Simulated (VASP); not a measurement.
# Ta₂CoO₆: density of states by spin

Ta₂CoO₆ in the tetragonal space group P4₂/mnm, a = 4.701 Å and c = 9.013 Å. Calculated in VASP with the LDA+U functional (7 × 7 × 4 k-points). An effective U acts on Co d (4 eV). Moments: Co 2.7 μB, all in one direction; whether another order lies lower isn't shown here. The curves are smoothed (Gaussian, σ = 0.1 eV). Projections count the spheres around the atoms.

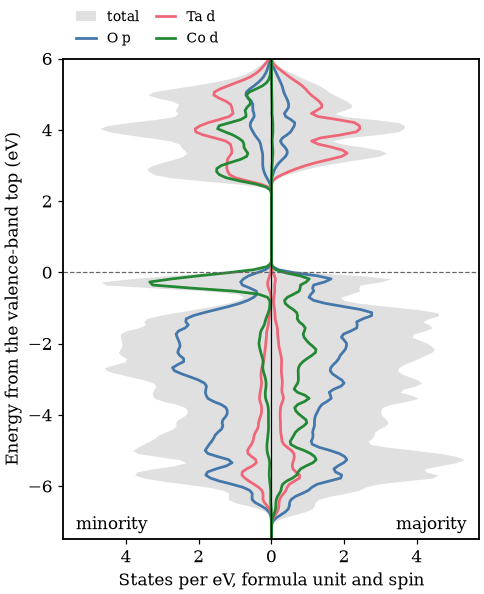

The net spin moment, the surplus of filled majority states, is 3.00 μB per formula unit. The gap is 2.5 eV wide, both spins counted. Averaged over filled and empty states, the Co d states of the two spins are centred at −3.0 and 1.5 eV, an exchange splitting of 4.5 eV, to which U adds.

Spin–orbit coupling is left out; with Ta it would split and shift some states. The cell's volume is 3 % below the measured one.

The run (VASP, SCF and DOS, LDA+U, spin-polarised, Ta2CoO6, 18 atoms, k-mesh 7×7×4, cutoff 520 eV) took 5.3 min on 8 MPI ranks of Intel Xeon Platinum 8259CL at 2.50GHz (Skylake/Cascade Lake), shared host.
